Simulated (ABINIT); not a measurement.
Related calculations, starting from AlN (P6_3mc).

The database entry behind the starting cell differs from later determinations by our own check (inner coordinate u about 0.002 short), so it need not match the best structure at ambient conditions.

```cif
data_structure
_symmetry_space_group_name_H-M 'P 1'
_symmetry_Int_Tables_number 1
_cell_length_a 3.1130
_cell_length_b 3.1130
_cell_length_c 4.9810
_cell_angle_alpha 90.000
_cell_angle_beta 90.000
_cell_angle_gamma 120.000
_cell_volume 41.80
loop_
_atom_site_label
_atom_site_type_symbol
_atom_site_fract_x
_atom_site_fract_y
_atom_site_fract_z
_atom_site_occupancy
Al1 Al 0.33333 0.66667 0.00000 1
Al2 Al 0.66667 0.33333 0.50000 1
N3 N 0.33333 0.66667 0.38000 1
N4 N 0.66667 0.33333 0.88000 1
```

The cell and positions come from the Crystallography Open Database and are kept as given unless a step says otherwise.

G0W0 on LDA (6×6×4 mesh, Godby-Needs plasmon pole), bands and screening cutoff raised together. Program: ABINIT 10.8.3.

| run | 1000 / bands | G0W0 gap (eV) |
| --- | --- | --- |
| 360 bands, screening to 300.4 eV | 2.778 | 5.857 |
| 237 bands, screening to 225.3 eV | 4.219 | 5.836 |
| 102 bands, screening to 125.2 eV | 9.804 | 5.732 |

Q: Fit the values against 1000 / bands by a straight line and predict the withheld run, 158 bands, screening to 170.3 eV (1000 / bands = 6.329). How good is the prediction?

Least squares: the means are x = 5.6 and y = 5.808 eV; Σ(x − x̄)(y − ȳ) = -0.4964 and Σ(x − x̄)² = 27.54, so the slope is -0.01802.

G0W0: 5.909 −0.01802 x eV, with an r.m.s. residual of 0.002 eV. It predicts 5.795 eV; the run gave 5.805 eV, a miss of +0.010 eV, 8 % of the range of the series. The prediction is good.

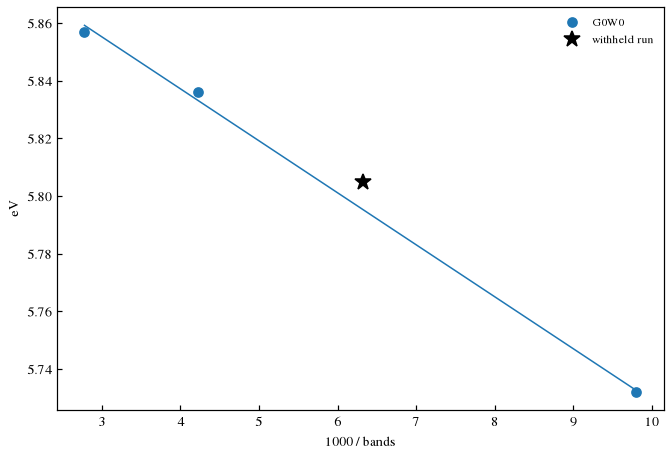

The fit and the withheld run.

The intercept estimates the gap at the basis limit on this mesh.

Limits: not at the basis limit.

Wall times in the study that this comes from, which may hold more runs than are used here (ABINIT, LDA, AlN, 4 atoms, k-mesh 6×6×4, cutoff 36 Ha), all on 4 MPI ranks of Arm Neoverse V2, shared host:

| run | bands | screening cutoff | frequencies | wall time |
| --- | --- | --- | --- | --- |
| SCF | – | – | – | 7.3 s |
| states at fixed density | 775 | – | – | 2.2 min |
| screening | 102 | 4.6 Ha | plasmon pole | 70 s |
| G0W0 self-energy | 102 | 4.6 Ha | plasmon pole | 14 s |
| screening | 158 | 6.3 Ha | plasmon pole | 2.3 min |
| G0W0 self-energy | 158 | 6.3 Ha | plasmon pole | 44 s |
| screening | 237 | 8.3 Ha | plasmon pole | 6.4 min |
| G0W0 self-energy | 237 | 8.3 Ha | plasmon pole | 2.1 min |
| screening | 360 | 11 Ha | plasmon pole | 16 min |
| G0W0 self-energy | 360 | 11 Ha | plasmon pole | 8.2 min |

Each time is that of one step. Some steps read the files of earlier runs, which need not all be listed here.

[Paths, hosts, dates, memory and timing lines, banners, echoed tables and standing remarks are left out of the program output.]

[Logs are printed without paths, hosts, clocks, repeated set-up lines and the standing remarks that a program may print on its own settings, such as how far it seeks lower states.]

[Runs of the session that timed out or met a known fault of the program may be left out.]

[Hosts, paths, dates, database ids (printed as entryN), source tags and the programs' standing remarks are cut or masked in the printed files.]

[G0W0 gaps are taken among the corrected bands and points alone; a level outside them can change the order at an edge.]

[Where the unnamed code stands beside ABINIT at settings called matched, ABINIT's density can come from a denser mesh and the files from another edition; pairs whose starting gaps differed by over 0.03 eV were left out, so agreement reads better than it is.]
